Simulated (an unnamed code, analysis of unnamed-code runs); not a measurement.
# CaO (Fm-3m): Sn_Ca, q = +1, part 2 of 2

How does the lattice of CaO (Fm-3m) respond to Sn_Ca at charge +1, and which states lie at the filling edge? The model is a cell of 64 host atoms with 1 Ca taken out and 1 Sn put in.

unnamed code; plane-wave PAW DFT, LDA; relaxation and single points of a defect supercell at fixed charge in a uniform background.

So far: The starting structure; Geometry, LDA.

**3. Levels and charges at this geometry**

Level of this step: plane-wave PAW DFT, LDA; single point of a charged defect supercell on the structure relaxed with LDA (unnamed code).

The relaxed structure is kept and the sampling changed to a 2×2×2 shifted mesh. This run also reports how far each state near the gap is spread, and the spin density at the nuclei.

The sampling is now a 2×2×2 shifted mesh.

File qp1_M1.point/input.yaml:

```yaml
crystal:
  checkpoint: "../qp1_M1.relax_smeared.run"
  host: checkpoint
total_charge: 1
basis:
  ecutwfc: 420
  xc_grid: 2
hamiltonian:
  xc: lda
kpoints:
  mp_grid: { grid: [2, 2, 2], shift: [0.5, 0.5, 0.5] }
magnetization:
  spin_polarized: true
  initial_magnetization: 1
  spin_locking: { lock_magnetization: hard }
scf:
  occupations: { method: fermi_dirac, width: 0.01 }
  max_iter: 100
output:
  forces: true
  eigenvalues: true
  charged_corrections:
    epsilon: 3.86
    static_epsilon: 15.75
    defect_position: [0.5, 0.5, 0.5]
  eigenstates: { localisation: true }
  populations: true
  efg: {}
  band_densities: [{ bands: [v1, v1] }, { bands: [c1, c1] }]
  write_density: true
  write_potential: true
  volumetric_format: npy
  elf: true
checkpoint:
  write: "../qp1_M1.point.run"
  compress: false
  write_wavefunctions: false
  write_every: 100000
```

Launch:

```sh
dft run input.yaml --threads 8 --pin off --max-ram 14131MiB --backend cpu --events-out ev --progress --plain --runs-dir out
```

Numbers of over 12 decimals in the logs are rounded to 6 here.

What it wrote:

```text
[...]
Warning: at least one further symmetry operation maps every atom of the structure, as the run holds it, onto an atom to within 3.55e-5 (fractional), and is not used: no operation is sought that the atoms, as the run holds them, miss by more than 2.00e-5, [...]
crystal.checkpoint: the structure is that of <dir>, a `relax` run, at its step 5: its result, under lda at a charge of 1 e; 64 atoms read, 1 with a starting moment; this run starts in the magnetic order that was found there; [...]
Sn: output.efg is read without spin–orbit coupling, which moves field gradients at and beside such atoms by some per cent and up to a factor of two; PAW files take it under magnetization.noncollinear and magnetization.spin_orbit
[...]
Crystal: 64 atoms, lattice volume = 834.786 Å³
Basis set: ecut = 420 eV, 16279 PW (Γ), exchange–correlation on 128×128×128 points (8 copies of the dense FFT grid, shifted against one another)
Bands: 322, of which v1, the nominal top of the filled ones, is band 258 counted from 1 (257 counted from 0)
Symmetry: 1 space group operations
[...]
k-points: 4 of 8 (time reversal used)
[...]
Starting moments: Σ|m| = 1 μB on 1 of 64 sites
[...]
SCF iter   1: F=—  HF=-78759.298616 eV  |F-HF|=—  |Δ(HF+E_count)|=         —  Δρ=5.80e-2 (↑5.80e-2 ↓5.68e-2)  dr2=1.45e2  dr2_m=6.43e-1  M=1.000 μB ∫|m|=1.021 μB  β_m=0.30  ethr=3.10e-3  ⟨swp⟩=7.9  Hψ=11879  notcnv=0  defer=332
[...]
SCF iter  12: F=-78724.809740 eV  HF=-78724.809740 eV  |F-HF|=3.25e-8  |Δ(HF+E_count)|=   2.24e-9  Δρ=1.16e-6 (↑1.13e-6 ↓1.16e-6)  dr2=3.79e-8  dr2_m=5.12e-11  M=1.000 μB ∫|m|=1.109 μB  ethr=1.36e-11  ⟨swp⟩=7.0  Hψ=12648  notcnv=0
SCF 1 converged in 12 iterations: F = -78724.809740 eV  dr2 = 3.79e-8
[...]
SCF converged after 12 iterations
Stability checked in part: among states of this total moment the steps that led to this state did not find it unstable. No probe was made; neither looks for a lower state of another moment (fixed_total_moment; see scf.lower_state_search)
Magnetization: 1.0000 μB (258.0000 up, 257.0000 down)
Absolute magnetization: 1.0580 μB (∫|ρ↑−ρ↓|, with the PAW one-centre terms)
[...]
Per-site moments (μB) at R_I (Å): [(-1.2291151675040734e-6, 0.973016), (-1.3883273867739575e-5, 0.968495), (-1.3901956444906495e-5, 0.968449), [... 61 left out ...]
Free energy (F): -78724.809740 eV
[...]
Internal energy: -78724.809740 eV  (E = F + TS)
E sigma→0 (E₀):  -78724.809740 eV
Fermi energy:    10.492306 (↑ 11.263039, ↓ 9.254247) eV
[...]
--- Forces (eV/Å), atoms counted from 1 ---
  atom   1  Ca     0.00062871    -0.00135484     0.00102709
  atom   2  Ca     0.00139418     0.01022118     0.01314939
  [... 28 atoms left out ...]
  atom  31  O     -0.10161522     0.00069427     0.00020765
  [... 12 atoms left out ...]
  atom  44  Ca    -0.04010570     0.03866785     0.00065653
  [... 1 atom left out ...]
  atom  46  O     -0.00045888    -0.09681628    -0.00027676
  [... 6 atoms left out ...]
  atom  53  O     -0.00050885     0.00039254    -0.09912267
  [... 3 atoms left out ...]
  atom  57  Sn     0.00094819    -0.00030199    -0.00043468
  [... 1 atom left out ...]
  atom  59  Ca    -0.04077986     0.00126964    -0.03983008
  atom  60  Ca    -0.03950017    -0.04119772     0.00143399
  atom  61  O     -0.00007436     0.00013091     0.09912717
  atom  62  O     -0.00054247     0.10063414    -0.00029858
  atom  63  O      0.09815096    -0.00020156    -0.00018159
  [... 1 atom left out ...]
  max |Σ_I F_I| component: 3.28e-5 eV/Å
--- PAW observables at the nuclei: V_zz in 10²¹ V/m², potentials from the cell's mean, atoms counted from 1 ---
  [... 60 lines on atoms farther from the defect left out ...]
  atom  31  O  V_zz =    +4.954942   η = 0.0002   by run symmetry: allowed
            electrostatic potential = -624.588038 V   contact ρ = 2125.509810 e/Å³   contact ρ_s (e/Å³): all electrons +0.764633, valence +0.898432
  [... 24 lines on atoms farther from the defect left out ...]
  atom  44  Ca V_zz =    -0.574308   η = 0.7571   by run symmetry: allowed
[...]
atom  46  O  V_zz =    +4.935216   η = 0.0001   by run symmetry: allowed
[...]
atom  53  O  V_zz =    +4.945231   η = 0.0002   by run symmetry: allowed
[...]
atom  57  Sn V_zz =    -0.008867   η = 0.5681   by run symmetry: allowed
[...]
atom  59  Ca V_zz =    -0.573888   η = 0.7645   by run symmetry: allowed
[...]
atom  60  Ca V_zz =    -0.573131   η = 0.7723   by run symmetry: allowed
[...]
atom  61  O  V_zz =    +4.944092   η = 0.0001   by run symmetry: allowed
[...]
atom  62  O  V_zz =    +4.953310   η = 0.0001   by run symmetry: allowed
[...]
atom  63  O  V_zz =    +4.936237   η = 0.0003   by run symmetry: allowed
[...]
--- Charged-cell corrections in eV (Makov–Payne, q = +1.000 e, ε = 3.860 of the electrons, 15.750 with the ions) ---
[...]
E_corr1          = +0.562058  (monopole, q²α_M/2εL)
  F Makov-Payne    = n/a  (the rows are of the electrons' constant alone; dft place-levels tells what screens the charge)
[...]
--- Band table (eV; the first three rows and the last of 8) ---
[...]
[... further k-points left out ...]
--- Löwdin populations: 64 sites ---
  site symbol       q [e]    m [muB]
     0     Ca      8.3555     0.0000
     1     Ca      8.3552     0.0001
  [... 28 atoms left out ...]
    30      O      7.1465     0.0925
  [... 12 atoms left out ...]
    43     Ca      8.3493     0.0023
  [... 1 atom left out ...]
    45      O      7.1470     0.0928
  [... 6 atoms left out ...]
    52      O      7.1468     0.0927
  [... 3 atoms left out ...]
    56     Sn     13.0780     0.3349
  [... 1 atom left out ...]
    58     Ca      8.3493     0.0023
    59     Ca      8.3493     0.0023
    60      O      7.1468     0.0926
    61      O      7.1465     0.0924
    62      O      7.1470     0.0928
  [... 1 atom left out ...]
  spilling = 0.019634 (of n_electrons = 515.000000)
--- Band densities, each state counted as filled ---
  window                                       electrons  max residual (eV)  cut levels
  bands: [v1, v1]                    1.000000 + 1.000000             3.8e-4           0
  bands: [c1, c1]                    1.000000 + 1.000000             1.7e-4           8
```

Run time: 2.7 min. Hardware: 8 threads of Arm Neoverse V1, shared host; peak memory 8.4 GiB; 19 min of CPU time.

In the SCF lines HF is the Harris–Foulkes energy and dr2 the Hartree energy of the density residual, in eV; the loop may stop once dr2 is under the threshold and the program's other checks hold. Hψ counts applications of the Hamiltonian.

Under LDA at a 2×2×2 shifted mesh the largest force component on this structure is 0.10 eV/Å, so it isn't at rest in these settings.

States next to the filling edge at the first k-point, on the run's own zero (eigenstates.tsv). The participation number counts the atoms that a state is spread over, of 64; bands count from 0.

```
spin  band  energy (eV)  occupation  participation  largest share on  share
down   251        7.649        1.00           29.0                O7   0.06
down   252        7.712        1.00           27.6                O8   0.07
down   253        7.712        1.00           27.6                O8   0.07
down   254        7.723        1.00           30.1               O40   0.05
down   255        7.881        1.00           31.5                O6   0.05
down   256        7.881        1.00           31.5                O5   0.05
down   257       10.621        0.00            7.2              Sn57   0.29
down   258       12.179        0.00           55.4               Ca9   0.02
down   259       12.180        0.00           55.4              Ca17   0.02
down   260       12.180        0.00           55.8               Ca1   0.02
down   261       12.709        0.00           53.4              Ca17   0.03
  up   252        7.704        1.00           27.1                O8   0.07
  up   253        7.704        1.00           27.1                O8   0.07
  up   254        7.719        1.00           30.0               O40   0.05
  up   255        7.874        1.00           30.7                O6   0.05
  up   256        7.875        1.00           30.7                O5   0.05
  up   257       10.364        1.00            7.1              Sn57   0.29
  up   258       12.173        0.00           55.9               Ca9   0.02
  up   259       12.174        0.00           55.5              Ca17   0.02
  up   260       12.174        0.00           55.5              Ca33   0.02
  up   261       12.703        0.00           53.5              Ca17   0.03
  up   262       12.703        0.00           53.5               Ca9   0.03
```

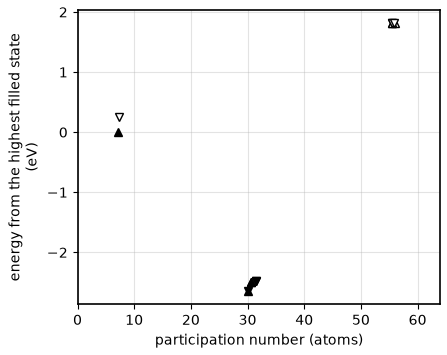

States next to the filling edge at the first k-point: energy against spread. Filled marks are occupied, open marks empty; triangles up and down are the spins.

Under LDA at the first k-point of a 2×2×2 shifted mesh, the highest filled state is spin up, spread over 7 of 64 atoms, and the lowest empty one, 0.26 eV above it, is spin down, spread over 7 of 64 atoms.

Löwdin populations of the atoms near the centre, and their excess over far atoms of the same element, which can also hold differences between inequivalent host sites (the log counts sites from 0):

```
atom  distance from the centre (Å)  electrons  excess
Sn57                          0.01     13.078       -
 O63                          2.30      7.147  -0.161
 O62                          2.30      7.147  -0.162
 O61                          2.30      7.147  -0.162
 O53                          2.31      7.147  -0.162
 O46                          2.31      7.147  -0.161
 O31                          2.31      7.146  -0.162
Ca59                          3.35      8.349  -0.006
```

The largest moments in the atoms' spheres: Sn57 0.18, O63 0.09, O46 0.09, O53 0.09, O61 0.09, O31 0.09 μB.

Contact couplings A = (2/3) μ0 ge μB gN μN ρs / (2S h), for each element's most abundant magnetic isotope:

```
atom  isotope  distance from the centre (Å)  contact spin density (e/Å³)   A (MHz)
Sn57    119Sn                          0.01                         85.1  -21128.7
 O63      17O                          2.30                        0.766     -68.8
 O46      17O                          2.31                        0.766     -68.8
 O53      17O                          2.31                        0.765     -68.7
 O61      17O                          2.30                        0.765     -68.7
 O31      17O                          2.31                        0.765     -68.7
 O62      17O                          2.30                        0.764     -68.6
Ca25     43Ca                          4.70                        0.258     -11.5
Ca49     43Ca                          4.71                        0.258     -11.5
Ca41     43Ca                          4.71                        0.257     -11.5
```

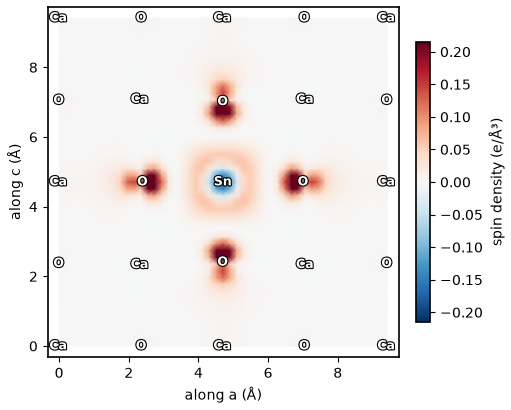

Spin density in the ac plane at fractional y = 0.500, through the centre, with atoms of Ca and O and Sn within 0.45 Å of it.

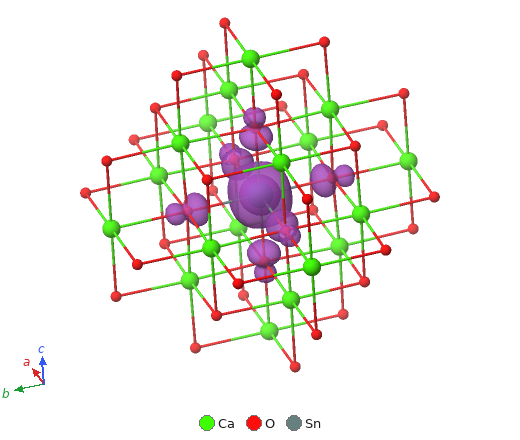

Surfaces of spin density = ±0.043 e/Å³, which hold about 50 % of the integral of its size. The two colours are the two signs. Atoms within 5.5 Å of the centre are drawn.

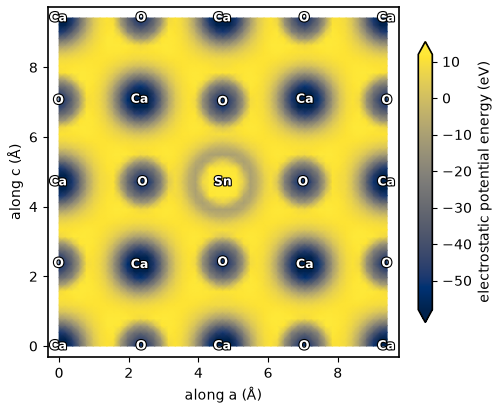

Electrostatic potential energy in the ac plane at fractional y = 0.500, through the centre, with atoms of Ca and O and Sn within 0.45 Å of it. With pseudopotentials it is smooth inside the atoms' cores, unlike the true potential.

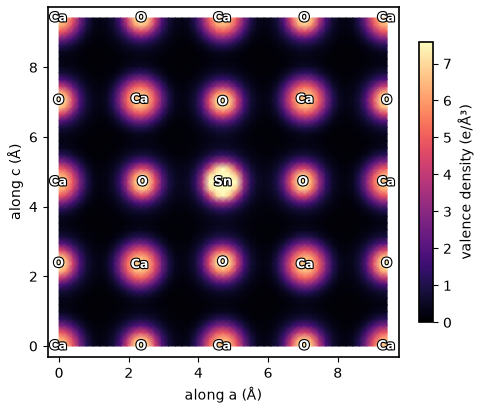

Valence density in the ac plane at fractional y = 0.500, through the centre, with atoms of Ca and O and Sn within 0.45 Å of it. It is the smooth field of the valence electrons, not physical close to the nuclei.

From the caveats of place-levels on the LDA run of this state at a 2×2×2 shifted mesh, each cut to its opening words:

- charge +1 (1 μB): it set out from the moments of a save, which an earlier run chose

**4. Summary of results**

```yaml
charge: +1
total_moment: 1.00 μB, locked in the input
energy_gained_in_the_first_finished_relaxation_of_this_state_as_set_up: 0.99 eV, from the randomly displaced start
largest_displacement_from_the_ideal_sites: 0.05 Å
neighbours_of_sn57: O 2.30, O 2.30, O 2.30, O 2.30, O 2.31, O 2.31 Å
correction_by_place_levels_image_charge_and_alignment_lda: 0.24 eV
move_of_sn57_off_its_site: 0.00 Å
highest_filled_state_at_the_first_k_point: spin up, spread over 7 of 64 atoms
lowest_empty_state_at_the_first_k_point: 0.26 eV above it, spin down, spread over 7 of 64 atoms
largest_moment_in_an_atom_s_sphere: 0.18 μB on Sn57
largest_contact_hyperfine_coupling: -21129 MHz (119Sn, Sn57)
```

**Reading.** At charge +1 the cell relaxes by 0.99 eV from its start (a figure that depends in part on that start) in its first finished relaxation; after the last one (LDA) atoms stand up to 0.05 Å from the ideal sites; at the first k-point the highest filled state is spread over 7 of 64 atoms and the lowest empty one lies 0.26 eV above it. place-levels (LDA) holds charge +1 at 1 μB, and puts (+1/0) at 1.91 eV above the valence top, with a gap of 3.45 eV. The energy fell by 0.992 eV from the randomly displaced start; against the sites as typed, O31 ends farthest off, by 0.05 Å, once the mean shift is taken out. Against a neutral run at the same places, place-levels reads the difference in charge as narrow (1.13 Å where it is widest against the cell, wide from 1.63 Å); the carrier so read can be that of either run. What this leaves open: LDA makes the gap too small and tends to spread out bound carriers; spin–orbit coupling, which can matter with heavy atoms, is left out; force components of up to 0.10 eV/Å remain in a run at the final settings.

[Logs are printed without paths, hosts, clocks, repeated set-up lines and the standing remarks that a program may print on its own settings, such as how far it seeks lower states.]

[Hosts, paths, dates, database ids (printed as entryN), source tags and the programs' standing remarks are cut or masked in the printed files.]

[A defect's name tells the site on which it was built; relaxed atoms can leave that site.]

[For some hosts the program warned that the k-mesh of the response run may be too coarse for force constants and the static dielectric constant; such warnings are not shown here.]
